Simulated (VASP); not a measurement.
# GaN: single-point calculation

GaN (Fm-3m, 2 atoms in the cell), computed with Kohn-Sham DFT of a periodic cell, PBE, spin-orbit coupling, VASP PAW PBE potentials, recommended, no spin polarisation (VASP 6.6.1).

The structure derives from a Materials Project entry. It belongs to a series of runs on one base structure; here: grid = ENCUT=600 k=4x4x4 EDIFF=1e-07 PREC=Accurate LASPH=True LREAL=False SIGMA=0.02.

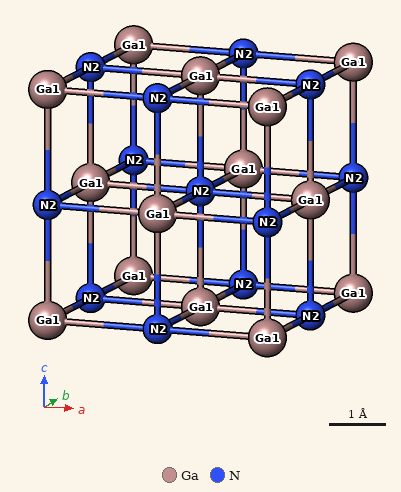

Fig. 1: The input geometry (ball-and-stick view of the cell 4 times as large as that of the calculation, set on its symmetry axes, seen slightly off an axis; atoms are numbered from 1 in the order of the input). Near neighbours in the crystal (not all of them lie inside the picture): Ga has 6 N at 2.14 Å; N has 6 Ga at 2.14 Å.

**INCAR**
```
ALGO = Normal
EDIFF = 1E-7
ENCUT = 600
GGA = PE
GGA_COMPAT = F
ISIF = 2
ISMEAR = 0
LASPH = T
LCHARG = F
LORBIT = 11
LREAL = F
LSORBIT = T
LWAVE = F
MAGMOM = 0 0 0 0 0 0
NBANDS = 34
NELM = 100
PREC = Accurate
SIGMA = 0.02
```

**KPOINTS**
```
k-points
0
Gamma
  4 4 4
```

**POSCAR**
```
GaN
1.0
    0.0000000000      2.1352350000      2.1352350000
    2.1352350000      0.0000000000      2.1352350000
    2.1352350000      2.1352350000      0.0000000000
Ga N
1 1
Direct
    0.0000000000      0.0000000000      0.0000000000
    0.5000000000      0.5000000000      0.5000000000
```

Machine: 1 thread of Intel Xeon (Sapphire Rapids), 64 GiB of memory available, shared host.

Launched with:
```bash
cat potpaw_PBE.64/Ga_d/POTCAR potpaw_PBE.64/N/POTCAR > POTCAR
mpirun -np 1 vasp_ncl > vasp.out
```

**OSZICAR**
```
N       E                     dE             d eps       ncg     rms          rms(c)
DAV:   1     0.139463793162E+03    0.13946E+03   -0.86129E+03   710   0.222E+03
DAV:   2     0.526398101451E+01   -0.13420E+03   -0.12195E+03   554   0.447E+02
DAV:   3    -0.124444902733E+02   -0.17708E+02   -0.17246E+02   630   0.124E+02
DAV:   4    -0.129484185575E+02   -0.50393E+00   -0.50304E+00   624   0.222E+01
DAV:   5    -0.129555225960E+02   -0.71040E-02   -0.71029E-02   668   0.266E+00    0.736E+00
DAV:   6    -0.110760668928E+02    0.18795E+01   -0.24723E+00   910   0.373E+01    0.218E+00
DAV:   7    -0.110863102846E+02   -0.10243E-01   -0.42099E-01   608   0.588E+00    0.163E+00
DAV:   8    -0.110774999938E+02    0.88103E-02   -0.50330E-02   670   0.276E+00    0.876E-01
DAV:   9    -0.110704643877E+02    0.70356E-02   -0.12799E-02   724   0.250E+00    0.124E-01
DAV:  10    -0.110706887568E+02   -0.22437E-03   -0.15440E-03   660   0.426E-01    0.899E-02
DAV:  11    -0.110706836069E+02    0.51499E-05   -0.83655E-05   704   0.170E-01    0.314E-02
DAV:  12    -0.110706818462E+02    0.17607E-05   -0.83362E-06   666   0.251E-02    0.157E-02
DAV:  13    -0.110706839722E+02   -0.21261E-05   -0.13243E-05   746   0.416E-02    0.317E-02
DAV:  14    -0.110706815709E+02    0.24013E-05   -0.48647E-06   694   0.245E-02    0.102E-03
DAV:  15    -0.110706815938E+02   -0.22859E-07   -0.43881E-07   606   0.557E-03
   1 F= -.11070682E+02 E0= -.11070682E+02  d E =-.388587E-46  mag=     0.0000     0.0000    -0.0000
```

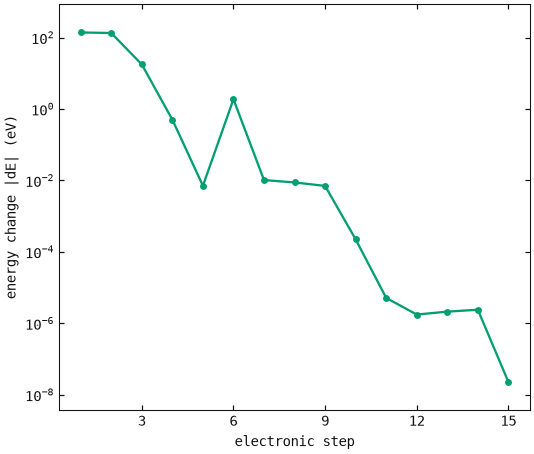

Fig. 2: Convergence of the self-consistent field: energy change |dE| against the electronic step. It takes 15 electronic steps. The density is held fixed in the first few steps, and dE rises again when its update begins.

**Parts of OUTCAR**
```
EDIFF = 1E-7
   ENCUT = 600
   GGA = PE
   ISIF = 2
   ISMEAR = 0
   LASPH = T
   LORBIT = 11
   LREAL = F
   LSORBIT = T
   NELM = 100
   PREC = Accurate

 Found      8 irreducible k-points:

 Following reciprocal coordinates:
            Coordinates               Weight
  0.000000  0.000000  0.000000      1.000000
  0.250000  0.000000  0.000000      8.000000
  0.500000  0.000000  0.000000      4.000000
  0.250000  0.250000  0.000000      6.000000
  0.500000  0.250000  0.000000     24.000000
 -0.250000  0.250000  0.000000     12.000000
   k-points           NKPTS =      8   k-points in BZ     NKDIM =      8   number of bands    NBANDS=     34
   number of dos      NEDOS =    301   number of ions     NIONS =      2
   total plane-waves  NPLWV =  13824
   dimension x,y,z NGX =    24 NGY =   24 NGZ =   24
   dimension x,y,z NGXF=    48 NGYF=   48 NGZF=   48
   ions per type =               1   1
   NGX,Y,Z   is equivalent  to a cutoff of  13.21, 13.21, 13.21 a.u.
   NGXF,Y,Z  is equivalent  to a cutoff of  26.43, 26.43, 26.43 a.u.
 SYSTEM =  unknown system
   PREC   = accura    normal or accurate (medium, high low for compatibility)
   ISTART =      0    job   : 0-new  1-cont  2-samecut
   ICHARG =      2    charge: 1-file 2-atom 10-const
   ISPIN  =      1    spin polarized calculation?
   LNONCOLLINEAR =      T non collinear calculations
   LSORBIT =      T    spin-orbit coupling
   LASPH  =      T    aspherical Exc in radial PAW
   ENCUT  =  600.0 eV  44.10 Ry    6.64 a.u.   6.03  6.03  6.03*2*pi/ulx,y,z
   NELM   =    100;   NELMIN=  2; NELMDL= -5     # of ELM steps
   EDIFF  = 0.1E-06   stopping-criterion for ELM
   LREAL  =      F    real-space projection
   EDIFFG = 0.1E-05   stopping-criterion for IOM
   NSW    =      0    number of steps for IOM
   IBRION =     -1    ionic relax: 0-MD 1-quasi-New 2-CG
   NFREE  =      0    steps in history (QN), initial steepest desc. (CG)
   ISIF   =      2    stress and relaxation
   ISYM   =      2    0-nonsym 1-usesym 2-fastsym
   POTIM  = 0.5000    time-step for ionic-motion
   TEBEG  =    0.0;   TEEND  =   0.0 temperature during run
   PSTRESS=    0.0 pullay stress
   NELECT =      18.0000    total number of electrons
   NUPDOWN=      -1.0000    fix difference up-down
   EMIN   =  10.00;   EMAX   =-10.00  energy-range for DOS
   EFERMI =   0.00;   METHOD = LEGACY
   ISMEAR =     0;   SIGMA  =   0.02  broadening in eV -4-tet -1-fermi 0-gaus
   EFERMI_NEDOS =   21; number of points for ismear=-14 and -15
   IALGO  =     38    algorithm
   IMIX   =      4    mixing-type and parameters
     AMIX     =   0.40;   BMIX     =  1.00
     AMIX_MAG =   1.60;   BMIX_MAG =  1.00
  volume/ion in A,a.u.               =       9.74        65.70
  Fermi-wavevector in a.u.,A,eV,Ry     =   1.594814  3.013761 34.605481  2.543431
  Thomas-Fermi vector in A             =   2.692830
   LORBIT       =     11    0 simple, 1 ext, 2 COOP (PROOUT), +10 PAW based schemes
   GGA     = PE    functional components
   LHFCALC =     F    Hartree Fock is set to
   AEXX    =    0.0000 exact exchange contribution
   IVDW    =     0    specifies the selected vdW correction
   LEPSILON=     F    determine dielectric tensor
   LRPA    =     F    only Hartree local field effects (RPA)
 Gauss-broadening in eV      SIGMA  =   0.02
  energy-cutoff  :      600.00
  volume of cell :       19.47
 maximum number of plane-waves:      1312
   NGX = 13   NGY = 13   NGZ = 13

 number of electron      18.0000000 magnetization       0.0000000      0.0000000      0.0000000

 number of electron      18.0000005 magnetization       0.0000000      0.0000000     -0.0000000

 number of electron      18.0000005 magnetization      -0.0000000     -0.0000000      0.0000000

 Free energy of the ion-electron system (eV)
  ---------------------------------------------------
  ext. energy  EPLUGINS =         0.00000000
  ---------------------------------------------------
  free energy    TOTEN  =       -11.07068159 eV

  energy without entropy =      -11.07068159  energy(sigma->0) =      -11.07068159

 E-fermi :   7.6351     XC(G=0): -12.8949     alpha+bet :-15.7274

 val. band max:        7.4354400315   @ k =   0.5000   0.0000   0.0000
 cond. band min:       7.9117023821   @ k =   0.5000   0.5000   0.0000
 fundamental gap:      0.4762623506
 Fermi energy:         7.6351137701

 k-point     1 :       0.0000    0.0000    0.0000
  band No.  band energies     occupation
      1      -9.4272      1.00000
      2      -9.4272      1.00000
      3      -6.7763      1.00000
      4      -6.7763      1.00000
      5      -6.7763      1.00000
      6      -6.7763      1.00000
      7      -6.3535      1.00000
      8      -6.3535      1.00000
      9      -6.2953      1.00000
     10      -6.2953      1.00000
     11      -6.2953      1.00000
     12      -6.2953      1.00000
     13       7.0961      1.00000
     14       7.0961      1.00000
     15       7.1465      1.00000
     16       7.1465      1.00000
     17       7.1465      1.00000
     18       7.1465      1.00000
     19       9.4582      0.00000
     20       9.4582      0.00000
     21      22.0537      0.00000
     22      22.0537      0.00000
     23      22.0537      0.00000
     24      22.0537      0.00000
     25      22.0875      0.00000
     26      22.0875      0.00000
     27      22.5567      0.00000
     28      22.5567      0.00000
     29      23.0569      0.00000
     30      23.0569      0.00000

 k-point     2 :       0.2500    0.0000    0.0000
  band No.  band energies     occupation
      1      -8.3034      1.00000
      2      -8.3034      1.00000
      3      -6.8110      1.00000
      4      -6.8110      1.00000
      5      -6.7700      1.00000
      6      -6.7700      1.00000
      7      -6.3922      1.00000
      8      -6.3922      1.00000
      9      -6.3055      1.00000
     10      -6.3055      1.00000
     11      -6.2680      1.00000
     12      -6.2680      1.00000
     13       2.8444      1.00000
     14       2.8444      1.00000
     15       7.2410      1.00000
     16       7.2410      1.00000
     17       7.2572      1.00000
     18       7.2572      1.00000
     19      12.1652      0.00000
     20      12.1652      0.00000
     21      16.9617      0.00000
     22      16.9617      0.00000
     23      18.4634      0.00000
     24      18.4634      0.00000
     25      18.6803      0.00000
     26      18.6803      0.00000
     27      22.6912      0.00000
     28      22.6912      0.00000
     29      25.1050      0.00000
     30      25.1050      0.00000

 k-point     3 :       0.5000    0.0000    0.0000
  band No.  band energies     occupation
      1      -6.8715      1.00000
      2      -6.8715      1.00000
      3      -6.8515      1.00000
      4      -6.8515      1.00000
      5      -6.5041      1.00000
      6      -6.5041      1.00000
      7      -6.3960      1.00000
      8      -6.3960      1.00000
      9      -6.2621      1.00000
     10      -6.2621      1.00000
     11      -6.2120      1.00000
     12      -6.2120      1.00000
     13      -0.5497      1.00000
     14      -0.5497      1.00000
     15       7.4328      1.00000
     16       7.4328      1.00000
     17       7.4354      1.00000
     18       7.4354      1.00000
     19      12.1057      0.00000
     20      12.1057      0.00000
     21      16.3173      0.00000
     22      16.3173      0.00000
     23      16.5403      0.00000
     24      16.5403      0.00000
     25      16.5857      0.00000
     26      16.5857      0.00000
     27      23.5934      0.00000
     28      23.5934      0.00000
     29      30.2149      0.00000
     30      30.2149      0.00000

 k-point     4 :       0.2500    0.2500    0.0000
  band No.  band energies     occupation
      1      -8.2612      1.00000
      2      -8.2612      1.00000
      3      -6.7868      1.00000
      4      -6.7868      1.00000
      5      -6.6267      1.00000
      6      -6.6267      1.00000
      7      -6.3269      1.00000
      8      -6.3269      1.00000
      9      -6.2276      1.00000
     10      -6.2276      1.00000
     11      -6.1643      1.00000
     12      -6.1643      1.00000
     13       3.8093      1.00000
     14       3.8093      1.00000
     15       5.8327      1.00000
     16       5.8327      1.00000
     17       5.8808      1.00000
     18       5.8808      1.00000
     19      11.9122      0.00000
     20      11.9122      0.00000
     21      16.3867      0.00000
     22      16.3867      0.00000
     23      17.1144      0.00000
     24      17.1144      0.00000
     25      20.5082      0.00000
     26      20.5082      0.00000
     27      20.6868      0.00000
     28      20.6868      0.00000
     29      30.3356      0.00000
     30      30.3356      0.00000

 k-point     5 :       0.5000    0.2500    0.0000
  band No.  band energies     occupation
      1      -7.7050      1.00000
      2      -7.7050      1.00000
      3      -6.8036      1.00000
      4      -6.8036      1.00000
      5      -6.5128      1.00000
      6      -6.5128      1.00000
      7      -6.3374      1.00000
      8      -6.3374      1.00000
      9      -6.2092      1.00000
     10      -6.2092      1.00000
     11      -4.8034      1.00000
     12      -4.8034      1.00000
     13       0.8354      1.00000
     14       0.8354      1.00000
     15       4.2773      1.00000
     16       4.2773      1.00000
     17       5.8455      1.00000
     18       5.8455      1.00000
     19      11.3056      0.00000
     20      11.3056      0.00000
     21      15.7976      0.00000
     22      15.7976      0.00000
     23      18.0294      0.00000
     24      18.0294      0.00000
     25      19.1966      0.00000
     26      19.1966      0.00000
     27      22.6515      0.00000
     28      22.6515      0.00000
     29      30.4526      0.00000
     30      30.4526      0.00000

 k-point     6 :      -0.2500    0.2500    0.0000
  band No.  band energies     occupation
      1      -7.5071      1.00000
      2      -7.5071      1.00000
      3      -6.8276      1.00000
      4      -6.8276      1.00000
      5      -6.6049      1.00000
      6      -6.6049      1.00000
      7      -6.4107      1.00000
      8      -6.4107      1.00000
      9      -6.2829      1.00000
     10      -6.2829      1.00000
     11      -5.5938      1.00000
     12      -5.5938      1.00000
     13       1.5327      1.00000
     14       1.5327      1.00000
     15       3.9335      1.00000
     16       3.9335      1.00000
     17       7.2387      1.00000
     18       7.2387      1.00000
     19      13.7103      0.00000
     20      13.7103      0.00000
     21      14.8464      0.00000
     22      14.8464      0.00000
     23      17.3511      0.00000
     24      17.3511      0.00000
     25      17.6255      0.00000
     26      17.6255      0.00000
     27      25.6266      0.00000
     28      25.6266      0.00000
     29      27.4159      0.00000
     30      27.4159      0.00000

 [... further k-points ...]

 [bands above 30 left out]

------------------------ aborting loop because EDIFF is reached ----------------------------------------

  FORCE on cell =-STRESS in cart. coord.  units (eV):
  Direction    XX          YY          ZZ          XY          YZ          ZX
  --------------------------------------------------------------------------------------
  -------------------------------------------------------------------------------------
  Total       -0.0692084     -0.0692084     -0.0692084      0.0000000      0.0000000      0.0000000
  in kB       -5.6951151     -5.6951151     -5.6951151      0.0000000      0.0000000      0.0000000
  external PRESSURE =      -5.6951151 kB  Pullay stress =       0.0000000 kB

 VOLUME and BASIS-vectors are now :
 -----------------------------------------------------------------------------
  energy-cutoff  :      600.00
  volume of cell :       19.47
      direct lattice vectors                 reciprocal lattice vectors
     0.000000000  2.135235000  2.135235000    -0.234166263  0.234166263  0.234166263
     2.135235000  0.000000000  2.135235000     0.234166263 -0.234166263  0.234166263
     2.135235000  2.135235000  0.000000000     0.234166263  0.234166263 -0.234166263

 POSITION                                       TOTAL-FORCE (eV/Angst)
 -----------------------------------------------------------------------------------
      0.00000      0.00000      0.00000         0.000000      0.000000      0.000000
      2.13524      2.13524      2.13524        -0.000000     -0.000000     -0.000000
 -----------------------------------------------------------------------------------
    total drift:                                0.000000     -0.000000     -0.000000

  FREE ENERGIE OF THE ION-ELECTRON SYSTEM (eV)
  ---------------------------------------------------
  free  energy   TOTEN  =       -11.0706815938 eV

  energy  without entropy=      -11.0706815938  energy(sigma->0) =      -11.07068159

 Spin-Orbit-Coupling matrix elements

 Ion:    1  E_soc:     -0.0094184
 l=   1
     0.0000000    -0.0008032    -0.0008032
    -0.0008032     0.0000000    -0.0008032
    -0.0008032    -0.0008032     0.0000000
 l=   2
     0.0000000    -0.0001621     0.0000000    -0.0001621    -0.0006044
    -0.0001621     0.0000000    -0.0004533    -0.0001621    -0.0001511
     0.0000000    -0.0004533     0.0000000    -0.0004533     0.0000000
    -0.0001621    -0.0001621    -0.0004533     0.0000000    -0.0001511
    -0.0006044    -0.0001511     0.0000000    -0.0001511     0.0000000
 l=   3
     0.0000000     0.0000000     0.0000000     0.0000000     0.0000000     0.0000000     0.0000000
     0.0000000     0.0000000     0.0000000     0.0000000     0.0000000     0.0000000     0.0000000
     0.0000000     0.0000000     0.0000000     0.0000000     0.0000000     0.0000000     0.0000000
     0.0000000     0.0000000     0.0000000     0.0000000     0.0000000     0.0000000     0.0000000
     0.0000000     0.0000000     0.0000000     0.0000000     0.0000000     0.0000000     0.0000000
     0.0000000     0.0000000     0.0000000     0.0000000     0.0000000     0.0000000     0.0000000
     0.0000000     0.0000000     0.0000000     0.0000000     0.0000000     0.0000000     0.0000000

 Ion:    2  E_soc:     -0.0000823
 l=   1
     0.0000000    -0.0000137    -0.0000137
    -0.0000137     0.0000000    -0.0000137
    -0.0000137    -0.0000137     0.0000000
 l=   2
     0.0000000     0.0000000     0.0000000     0.0000000     0.0000000
     0.0000000     0.0000000     0.0000000     0.0000000     0.0000000
     0.0000000     0.0000000     0.0000000     0.0000000     0.0000000
     0.0000000     0.0000000     0.0000000     0.0000000     0.0000000
     0.0000000     0.0000000     0.0000000     0.0000000     0.0000000
 l=   3
     0.0000000     0.0000000     0.0000000     0.0000000     0.0000000     0.0000000     0.0000000
     0.0000000     0.0000000     0.0000000     0.0000000     0.0000000     0.0000000     0.0000000
     0.0000000     0.0000000     0.0000000     0.0000000     0.0000000     0.0000000     0.0000000
     0.0000000     0.0000000     0.0000000     0.0000000     0.0000000     0.0000000     0.0000000
     0.0000000     0.0000000     0.0000000     0.0000000     0.0000000     0.0000000     0.0000000
     0.0000000     0.0000000     0.0000000     0.0000000     0.0000000     0.0000000     0.0000000
     0.0000000     0.0000000     0.0000000     0.0000000     0.0000000     0.0000000     0.0000000

 total charge

# of ion       s       p       d       tot
------------------------------------------
    1        0.695   0.707  10.178  11.580
    2        1.228   2.483   0.000   3.711
--------------------------------------------------
tot          1.923   3.190  10.178  15.292

 magnetization (x)

# of ion       s       p       d       tot
------------------------------------------
    1        0.000   0.000   0.000   0.000
    2       -0.000  -0.000   0.000  -0.000
--------------------------------------------------
tot         -0.000   0.000   0.000   0.000

 magnetization (y)

# of ion       s       p       d       tot
------------------------------------------
    1        0.000   0.000   0.000   0.000
    2       -0.000   0.000   0.000  -0.000
--------------------------------------------------
tot         -0.000   0.000   0.000   0.000

 magnetization (z)

# of ion       s       p       d       tot
------------------------------------------
    1        0.000  -0.000   0.000   0.000
    2       -0.000   0.000   0.000  -0.000
--------------------------------------------------
tot         -0.000  -0.000   0.000  -0.000
```

**CONTCAR**
```
GaN
   1.00000000000000
     0.0000000000000000    2.1352350000000002    2.1352350000000002
     2.1352350000000002    0.0000000000000000    2.1352350000000002
     2.1352350000000002    2.1352350000000002    0.0000000000000000
  Ga              N
     1     1
Direct
     0.0000000000000000    0.0000000000000000    0.0000000000000000
     0.5000000000000000    0.5000000000000000    0.5000000000000000

  0.00000000E+00  0.00000000E+00  0.00000000E+00
  0.00000000E+00  0.00000000E+00  0.00000000E+00
```

**Summary**

```tsv
quantity	value
outcome	converged
space group (tolerance 0.01 Å)	Fm-3m (225)
electrons treated	18
free energy	−11.0707 eV
Fermi energy	7.635 eV
gap on the k-point mesh	0.48 eV
pressure	−0.57 GPa
largest force (length of the vector)	under 0.001 eV/Å
wall time	12 s
peak memory	0.19 GiB
```

**Remarks**

Settings chosen away from the usual ones: grid = ENCUT=600 k=4x4x4 EDIFF=1e-07 PREC=Accurate LASPH=True LREAL=False SIGMA=0.02. The settings depart from the standard set-up of this series, which can bear on the numbers.
